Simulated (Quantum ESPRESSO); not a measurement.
# Collinear magnetic orders of FeAs (Westerveldite) with Quantum ESPRESSO

Wanted: the moments of FeAs (Westerveldite) and the energy of each order that was tried.

Method: PBEsol; plane waves with GBRV 1.5 PBEsol potentials, no spin-orbit coupling, in Quantum ESPRESSO 7.5.

**What experiment says.**

“Non-collinear spin-density wave antiferromagnetism in FeAs” (2010, arxiv:1012.5311) reports for FeAs, MnP-type (B31) orthorhombic, by neutron powder diffraction (powder, 4 K): moment (Fe moment, simple spiral model) 0.5 ± 0.05 μB [model-dependent: simple spiral fit, indistinguishable from collinear SDW in powder data …].

The database entry behind the starting cell differs from later determinations by our own check (old inner coordinates), so it need not match the best structure at ambient conditions.

### 1. The starting structure

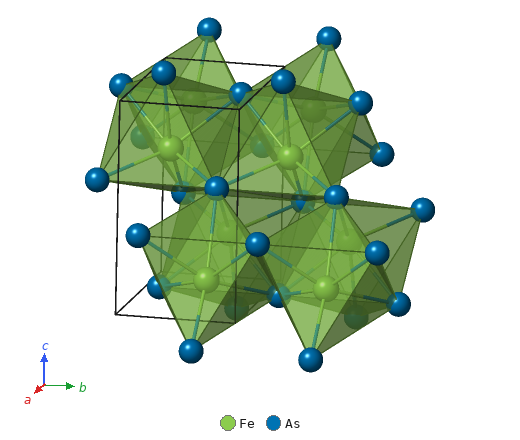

The starting structure, seen slightly off an axis (iron green, arsenic blue). 1×2×1 cells are drawn. Some periodic images of atoms are drawn too.

The cell comes from the Crystallography Open Database.

### 2. Start 1: ferro ++++

The signs are those of the starting moments on the seeded atoms, the atoms that are given a moment.

pw.in

```
&CONTROL
  calculation = 'scf'
  prefix = 'pwscf'
  outdir = './tmp'
  pseudo_dir = './pseudo'
  disk_io = 'nowf'
/
&SYSTEM
  ibrav = 0
  nat = 8
  ntyp = 2
  ecutwfc = 40
  ecutrho = 280
  nbnd = 60
  occupations = 'smearing'
  smearing = 'fd'
  degauss = 0.00734986
  nspin = 2
  starting_magnetization(1) = 0.175
  starting_magnetization(2) = 0
/
&ELECTRONS
  conv_thr = 1.6d-08
  electron_maxstep = 150
  mixing_beta = 0.3
/
ATOMIC_SPECIES
Fe     55.8450 fe_pbesol_v1.5.uspp.F.UPF
As     74.9216 as_pbesol_v1.uspp.F.UPF
CELL_PARAMETERS angstrom
   5.4390000000    0.0000000000    0.0000000000
   0.0000000000    3.3730000000    0.0000000000
   0.0000000000    0.0000000000    6.0280000000
ATOMIC_POSITIONS crystal
Fe      0.9900000000    0.7500000000    0.1900000000
Fe      0.0100000000    0.2500000000    0.8100000000
Fe      0.5100000000    0.2500000000    0.6900000000
Fe      0.4900000000    0.7500000000    0.3100000000
As      0.8000000000    0.7500000000    0.5800000000
As      0.2000000000    0.2500000000    0.4200000000
As      0.7000000000    0.2500000000    0.0800000000
As      0.3000000000    0.7500000000    0.9200000000
K_POINTS automatic
6 8 4 0 0 0
```

Started as:

```console
OMP_NUM_THREADS=1 mpirun -n 4 pw.x -nk 4 -in pw.in > pw.out
```

The program printed:

```text
Program PWSCF v.7.5 starts

     Message from routine setup:
     using ibrav=0 with symmetry is DISCOURAGED, use correct ibrav instead

     K-points division:     npool     =       4
     Subspace diagonalization in iterative solution of the eigenvalue problem:

     G-vector sticks info
     --------------------
     sticks:   dense  smooth     PW     G-vecs:    dense   smooth      PW
     Sum        1455     833    257                59063    25489    4229

     Using Slab Decomposition

     bravais-lattice index     =            0
     lattice parameter (alat)  =      10.2782  a.u.
     unit-cell volume          =     746.2859 (a.u.)^3
     number of atoms/cell      =            8
     number of atomic types    =            2
     number of electrons       =        84.00
     number of Kohn-Sham states=           60
     kinetic-energy cutoff     =      40.0000  Ry
     charge density cutoff     =     280.0000  Ry
     scf convergence threshold =      1.6E-08
     mixing beta               =       0.3000
     number of iterations used =            8  plain     mixing
     Exchange-correlation= SLA  PW   PSX  PSC
                           (   1   4  10   8   0   0   0)

     celldm(1)=  10.278220  celldm(2)=   0.000000  celldm(3)=   0.000000
     celldm(4)=   0.000000  celldm(5)=   0.000000  celldm(6)=   0.000000

     crystal axes: (cart. coord. in units of alat)
               a(1) = (   1.000000   0.000000   0.000000 )
               a(2) = (   0.000000   0.620151   0.000000 )
               a(3) = (   0.000000   0.000000   1.108292 )

     reciprocal axes: (cart. coord. in units 2 pi/alat)
               b(1) = (  1.000000  0.000000  0.000000 )
               b(2) = (  0.000000  1.612511  0.000000 )
               b(3) = (  0.000000  0.000000  0.902289 )

     PseudoPot. # 1 for Fe read from file:
     fe_pbesol_v1.5.uspp.F.UPF
     Pseudo is Ultrasoft + core correction, Zval = 16.0
     Generated by new atomic code, or converted to UPF format
     Using radial grid of  861 points,  6 beta functions with:
                l(1) =   0
                l(2) =   0
                l(3) =   1
                l(4) =   1
                l(5) =   2
                l(6) =   2
     Q(r) pseudized with  8 coefficients,  rinner =    1.000   1.000   1.000
                                                       1.000   1.000

     PseudoPot. # 2 for As read from file:
     as_pbesol_v1.uspp.F.UPF
     Pseudo is Ultrasoft + core correction, Zval =  5.0
     Generated by new atomic code, or converted to UPF format
     Using radial grid of  875 points,  6 beta functions with:
                l(1) =   0
                l(2) =   0
                l(3) =   1
                l(4) =   1
                l(5) =   2
                l(6) =   2
     Q(r) pseudized with  8 coefficients,  rinner =    1.300   1.300   1.300
                                                       1.300   1.300

     atomic species   valence    mass     pseudopotential
     Fe               16.00    55.84500     Fe( 1.00)
     As                5.00    74.92160     As( 1.00)

     Starting magnetic structure
     atomic species   magnetization
     Fe              0.175
     As              0.000

      8 Sym. Ops., with inversion, found ( 6 have fractional translation)

   Cartesian axes

     site n.     atom                  positions (alat units)
         1        Fe     tau(   1) = (   0.9900000   0.4651131   0.2105755  )
         2        Fe     tau(   2) = (   0.0100000   0.1550377   0.8977165  )
         3        Fe     tau(   3) = (   0.5100000   0.1550377   0.7647215  )
         4        Fe     tau(   4) = (   0.4900000   0.4651131   0.3435705  )
         5        As     tau(   5) = (   0.8000000   0.4651131   0.6428093  )
         6        As     tau(   6) = (   0.2000000   0.1550377   0.4654826  )
         7        As     tau(   7) = (   0.7000000   0.1550377   0.0886634  )
         8        As     tau(   8) = (   0.3000000   0.4651131   1.0196286  )

     number of k points=    60  Fermi-Dirac smearing, width (Ry)=  0.0073
                       cart. coord. in units 2pi/alat
        k(    1) = (   0.0000000   0.0000000   0.0000000), wk =   0.0052083
        k(    2) = (   0.0000000   0.0000000   0.2255723), wk =   0.0104167
        k(    3) = (   0.0000000   0.0000000  -0.4511447), wk =   0.0052083
        k(    4) = (   0.0000000   0.2015639   0.0000000), wk =   0.0104167
        k(    5) = (   0.0000000   0.2015639   0.2255723), wk =   0.0208333
        [... 55 further k-points ...]

     Dense  grid:    59063 G-vectors     FFT dimensions: (  60,  36,  64)

     Smooth grid:    25489 G-vectors     FFT dimensions: (  48,  30,  48)

     Check: negative core charge=   -0.000020
     Generating pointlists ...
     new r_m :   0.1777 (alat units)  1.8268 (a.u.) for type    1
     new r_m :   0.1777 (alat units)  1.8268 (a.u.) for type    2

     Initial potential from superposition of free atoms

     starting charge      79.9991, renormalised to      84.0000
     Starting wfcs are   68 randomized atomic wfcs

     Self-consistent Calculation

     iteration #  1     ecut=    40.00 Ry     beta= 0.30
     Davidson diagonalization with overlap
     ethr =  1.00E-02,  avg # of iterations =  4.6

     total energy              =   -1159.11801038 Ry
     estimated scf accuracy    <       5.72870320 Ry

     total magnetization       =     8.21 Bohr mag/cell
     absolute magnetization    =     9.00 Bohr mag/cell

     iteration #  2     ecut=    40.00 Ry     beta= 0.30
     Davidson diagonalization with overlap
     ethr =  6.82E-03,  avg # of iterations =  2.1

     total energy              =   -1159.99083883 Ry
     estimated scf accuracy    <       7.34247515 Ry

     total magnetization       =     3.97 Bohr mag/cell
     absolute magnetization    =     5.44 Bohr mag/cell

     iteration #  3     ecut=    40.00 Ry     beta= 0.30
     Davidson diagonalization with overlap
     ethr =  6.82E-03,  avg # of iterations =  1.0

     total energy              =   -1160.78995891 Ry
     estimated scf accuracy    <       0.15204312 Ry

     total magnetization       =     6.82 Bohr mag/cell
     absolute magnetization    =     8.06 Bohr mag/cell

     [... further iterations left out ...]

     iteration # 17     ecut=    40.00 Ry     beta= 0.30
     Davidson diagonalization with overlap
     ethr =  9.97E-10,  avg # of iterations =  3.2

     total energy              =   -1160.85168701 Ry
     estimated scf accuracy    <       0.00000011 Ry

     total magnetization       =     2.95 Bohr mag/cell
     absolute magnetization    =     3.67 Bohr mag/cell

     iteration # 18     ecut=    40.00 Ry     beta= 0.30
     Davidson diagonalization with overlap
     ethr =  1.28E-10,  avg # of iterations =  5.3

     total energy              =   -1160.85168753 Ry
     estimated scf accuracy    <       0.00000011 Ry

     total magnetization       =     2.96 Bohr mag/cell
     absolute magnetization    =     3.68 Bohr mag/cell

     iteration # 19     ecut=    40.00 Ry     beta= 0.30
     Davidson diagonalization with overlap
     ethr =  1.26E-10,  avg # of iterations =  2.5

     total energy              =   -1160.85168789 Ry
     estimated scf accuracy    <       0.00000002 Ry

     total magnetization       =     2.96 Bohr mag/cell
     absolute magnetization    =     3.67 Bohr mag/cell

     iteration # 20     ecut=    40.00 Ry     beta= 0.30
     Davidson diagonalization with overlap
     ethr =  1.95E-11,  avg # of iterations =  2.4

     Magnetic moment per site  (integrated on atomic sphere of radius R)
     atom   1 (R=0.178)  charge= 14.2012  magn=  0.8026
     atom   2 (R=0.178)  charge= 14.2012  magn=  0.8026
     atom   3 (R=0.178)  charge= 14.2012  magn=  0.8026
     atom   4 (R=0.178)  charge= 14.2012  magn=  0.8026
     atom   5 (R=0.178)  charge=  2.4362  magn= -0.0409
     atom   6 (R=0.178)  charge=  2.4362  magn= -0.0409
     atom   7 (R=0.178)  charge=  2.4362  magn= -0.0409
     atom   8 (R=0.178)  charge=  2.4362  magn= -0.0409

     End of self-consistent calculation

     Number of k-points >= 100: set verbosity='high' to print the bands.

     the Fermi energy is    13.7789 ev

!    total energy              =   -1160.85168795 Ry
     estimated scf accuracy    <          1.7E-09 Ry
     smearing contrib. (-TS)   =      -0.02073497 Ry
     internal energy E=F+TS    =   -1160.83095298 Ry

     The total energy is F=E-TS. E is the sum of the following terms:
     one-electron contribution =    -658.01544209 Ry
     hartree contribution      =     371.95903682 Ry
     xc contribution           =    -241.19689017 Ry
     ewald contribution        =    -633.57765754 Ry

     total magnetization       =     2.96 Bohr mag/cell
     absolute magnetization    =     3.68 Bohr mag/cell

     convergence has been achieved in  20 iterations

=------------------------------------------------------------------------------=
   JOB DONE.
=------------------------------------------------------------------------------=
```

Elapsed: 3.3 min, on 4 MPI ranks of Arm Neoverse V2, shared host; peak memory 0.77 GiB.

Spin moment in the atom's sphere by atom:

```tsv
atom	spin moment in the atom's sphere (μB)
Fe1	0.803
Fe2	0.803
Fe3	0.803
Fe4	0.803
As5	-0.041
As6	-0.041
As7	-0.041
As8	-0.041
```

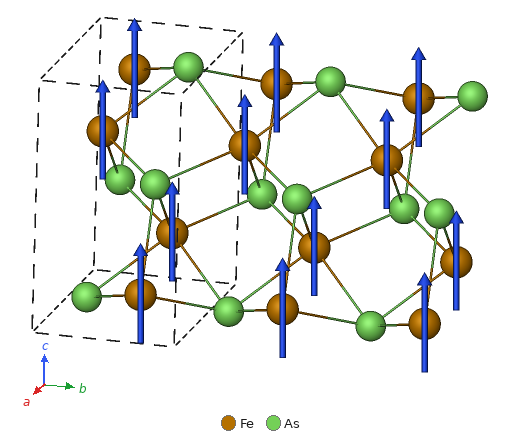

Spin moment in the atom's sphere as arrows, the longest 0.803 μB. Up and down stand for the sign. Arrows give size and sign along the axis of quantisation, drawn up and down the page. 1×3×1 cells are drawn.

Numbers from this step:

```
smearing term TS       : 0.2821 eV
magnetization          : 2.957 μB
absolute magnetization : 3.678 μB
final state            : ferromagnetic
```

### 3. Run 2 (antiferro ++−−)

pw.in

```
&CONTROL
  calculation = 'scf'
  prefix = 'pwscf'
  outdir = './tmp'
  pseudo_dir = './pseudo'
  disk_io = 'nowf'
/
&SYSTEM
  ibrav = 0
  nat = 8
  ntyp = 3
  ecutwfc = 40
  ecutrho = 280
  nbnd = 55
  occupations = 'smearing'
  smearing = 'fd'
  degauss = 0.00734986
  nspin = 2
  starting_magnetization(1) = 0.175
  starting_magnetization(2) = -0.175
  starting_magnetization(3) = 0
/
&ELECTRONS
  conv_thr = 1.6d-08
  electron_maxstep = 150
  mixing_beta = 0.3
/
ATOMIC_SPECIES
Fe1    55.8450 fe_pbesol_v1.5.uspp.F.UPF
Fe2    55.8450 fe_pbesol_v1.5.uspp.F.UPF
As     74.9216 as_pbesol_v1.uspp.F.UPF
CELL_PARAMETERS angstrom
   5.4390000000    0.0000000000    0.0000000000
   0.0000000000    3.3730000000    0.0000000000
   0.0000000000    0.0000000000    6.0280000000
ATOMIC_POSITIONS crystal
Fe1     0.9900000000    0.7500000000    0.1900000000
Fe1     0.0100000000    0.2500000000    0.8100000000
Fe2     0.5100000000    0.2500000000    0.6900000000
Fe2     0.4900000000    0.7500000000    0.3100000000
As      0.8000000000    0.7500000000    0.5800000000
As      0.2000000000    0.2500000000    0.4200000000
As      0.7000000000    0.2500000000    0.0800000000
As      0.3000000000    0.7500000000    0.9200000000
K_POINTS automatic
6 8 4 0 0 0
```

The program printed:

```text
[banner, memory and clock lines left out]
Program PWSCF v.7.5 starts

     Message from routine setup:
     using ibrav=0 with symmetry is DISCOURAGED, use correct ibrav instead

     bravais-lattice index     =            0
     lattice parameter (alat)  =      10.2782  a.u.
     unit-cell volume          =     746.2859 (a.u.)^3
     number of atoms/cell      =            8
     number of atomic types    =            3
     number of electrons       =        84.00
     number of Kohn-Sham states=           55
     kinetic-energy cutoff     =      40.0000  Ry
     charge density cutoff     =     280.0000  Ry
     scf convergence threshold =      1.6E-08
     mixing beta               =       0.3000
     number of iterations used =            8  plain     mixing
     Exchange-correlation= SLA  PW   PSX  PSC
                           (   1   4  10   8   0   0   0)

     celldm(1)=  10.278220  celldm(2)=   0.000000  celldm(3)=   0.000000
     celldm(4)=   0.000000  celldm(5)=   0.000000  celldm(6)=   0.000000

     crystal axes: (cart. coord. in units of alat)
               a(1) = (   1.000000   0.000000   0.000000 )
               a(2) = (   0.000000   0.620151   0.000000 )
               a(3) = (   0.000000   0.000000   1.108292 )

     reciprocal axes: (cart. coord. in units 2 pi/alat)
               b(1) = (  1.000000  0.000000  0.000000 )
               b(2) = (  0.000000  1.612511  0.000000 )
               b(3) = (  0.000000  0.000000  0.902289 )

     PseudoPot. # 1 for Fe read from file:
     fe_pbesol_v1.5.uspp.F.UPF
     Pseudo is Ultrasoft + core correction, Zval = 16.0

     PseudoPot. # 2 for Fe read from file:
     fe_pbesol_v1.5.uspp.F.UPF
     Pseudo is Ultrasoft + core correction, Zval = 16.0

     PseudoPot. # 3 for As read from file:
     as_pbesol_v1.uspp.F.UPF
     Pseudo is Ultrasoft + core correction, Zval =  5.0

     atomic species   valence    mass     pseudopotential
     Fe1              16.00    55.84500     Fe( 1.00)
     Fe2              16.00    55.84500     Fe( 1.00)
     As                5.00    74.92160     As( 1.00)

     Starting magnetic structure
     atomic species   magnetization
     Fe1             0.175
     Fe2            -0.175
     As              0.000

      4 Sym. Ops., with inversion, found ( 2 have fractional translation)

   Cartesian axes

     site n.     atom                  positions (alat units)
         1        Fe1    tau(   1) = (   0.9900000   0.4651131   0.2105755  )
         2        Fe1    tau(   2) = (   0.0100000   0.1550377   0.8977165  )
         3        Fe2    tau(   3) = (   0.5100000   0.1550377   0.7647215  )
         4        Fe2    tau(   4) = (   0.4900000   0.4651131   0.3435705  )
         5        As     tau(   5) = (   0.8000000   0.4651131   0.6428093  )
         6        As     tau(   6) = (   0.2000000   0.1550377   0.4654826  )
         7        As     tau(   7) = (   0.7000000   0.1550377   0.0886634  )
         8        As     tau(   8) = (   0.3000000   0.4651131   1.0196286  )

     number of k points=    70  Fermi-Dirac smearing, width (Ry)=  0.0073
                       cart. coord. in units 2pi/alat
        k(    1) = (   0.0000000   0.0000000   0.0000000), wk =   0.0052083
        k(    2) = (   0.0000000   0.0000000   0.2255723), wk =   0.0104167
        k(    3) = (   0.0000000   0.0000000  -0.4511447), wk =   0.0052083
        k(    4) = (   0.0000000   0.2015639   0.0000000), wk =   0.0104167
        k(    5) = (   0.0000000   0.2015639   0.2255723), wk =   0.0208333
        [... 65 further k-points ...]

     Dense  grid:    59063 G-vectors     FFT dimensions: (  60,  36,  64)

     Smooth grid:    25489 G-vectors     FFT dimensions: (  45,  30,  45)

     Check: negative core charge=   -0.000020
     Generating pointlists ...
     new r_m :   0.1777 (alat units)  1.8268 (a.u.) for type    1
     new r_m :   0.1777 (alat units)  1.8268 (a.u.) for type    2
     new r_m :   0.1777 (alat units)  1.8268 (a.u.) for type    3

     Initial potential from superposition of free atoms

     starting charge      79.9991, renormalised to      84.0000
     Starting wfcs are   68 randomized atomic wfcs

     Self-consistent Calculation

     iteration #  1     ecut=    40.00 Ry     beta= 0.30
     Davidson diagonalization with overlap
     ethr =  1.00E-02,  avg # of iterations =  3.3

     total energy              =   -1159.32198628 Ry
     estimated scf accuracy    <       5.29110013 Ry

     total magnetization       =    -0.00 Bohr mag/cell
     absolute magnetization    =     9.07 Bohr mag/cell

     iteration #  2     ecut=    40.00 Ry     beta= 0.30
     Davidson diagonalization with overlap
     ethr =  6.30E-03,  avg # of iterations =  2.4

     total energy              =   -1160.16048712 Ry
     estimated scf accuracy    <       5.83100359 Ry

     total magnetization       =    -0.00 Bohr mag/cell
     absolute magnetization    =     5.65 Bohr mag/cell

     [... further iterations left out ...]

     iteration # 17     ecut=    40.00 Ry     beta= 0.30
     Davidson diagonalization with overlap
     ethr =  9.55E-10,  avg # of iterations =  1.4

     total energy              =   -1160.85555265 Ry
     estimated scf accuracy    <       0.00000006 Ry

     total magnetization       =    -0.00 Bohr mag/cell
     absolute magnetization    =     4.69 Bohr mag/cell

     iteration # 18     ecut=    40.00 Ry     beta= 0.30
     Davidson diagonalization with overlap
     ethr =  6.78E-11,  avg # of iterations =  3.6

     Magnetic moment per site  (integrated on atomic sphere of radius R)
     atom   1 (R=0.178)  charge= 14.1975  magn=  1.0594
     atom   2 (R=0.178)  charge= 14.1975  magn=  1.0594
     atom   3 (R=0.178)  charge= 14.1976  magn= -1.0594
     atom   4 (R=0.178)  charge= 14.1976  magn= -1.0594
     atom   5 (R=0.178)  charge=  2.4393  magn=  0.0035
     atom   6 (R=0.178)  charge=  2.4393  magn=  0.0035
     atom   7 (R=0.178)  charge=  2.4393  magn= -0.0035
     atom   8 (R=0.178)  charge=  2.4393  magn= -0.0035

     End of self-consistent calculation

     Number of k-points >= 100: set verbosity='high' to print the bands.

     the Fermi energy is    13.8126 ev

!    total energy              =   -1160.85555270 Ry
     estimated scf accuracy    <       0.00000001 Ry
     smearing contrib. (-TS)   =      -0.01591725 Ry
     internal energy E=F+TS    =   -1160.83963545 Ry

     The total energy is F=E-TS. E is the sum of the following terms:
     one-electron contribution =    -657.89699867 Ry
     hartree contribution      =     371.88172807 Ry
     xc contribution           =    -241.24670731 Ry
     ewald contribution        =    -633.57765754 Ry

     total magnetization       =     0.00 Bohr mag/cell
     absolute magnetization    =     4.69 Bohr mag/cell

     convergence has been achieved in  18 iterations
```

The job ended after 3.2 min (4 MPI ranks; peak memory 0.92 GiB; 13 min of CPU time).

[end of part 1 of 2]

[Logs and program files are shortened in this print: banners, set-up blocks, solver, clock and traceback lines can be left out without a mark of their own.]

[Logs are printed without paths, hosts, clocks, repeated set-up lines and the standing remarks that a program may print on its own settings, such as how far it seeks lower states.]

[Hosts, paths, dates, database ids (printed as entryN), source tags and the programs' standing remarks are cut or masked in the printed files.]

[Where a cell is said to come from a database of computed structures, the database is the Materials Project.]
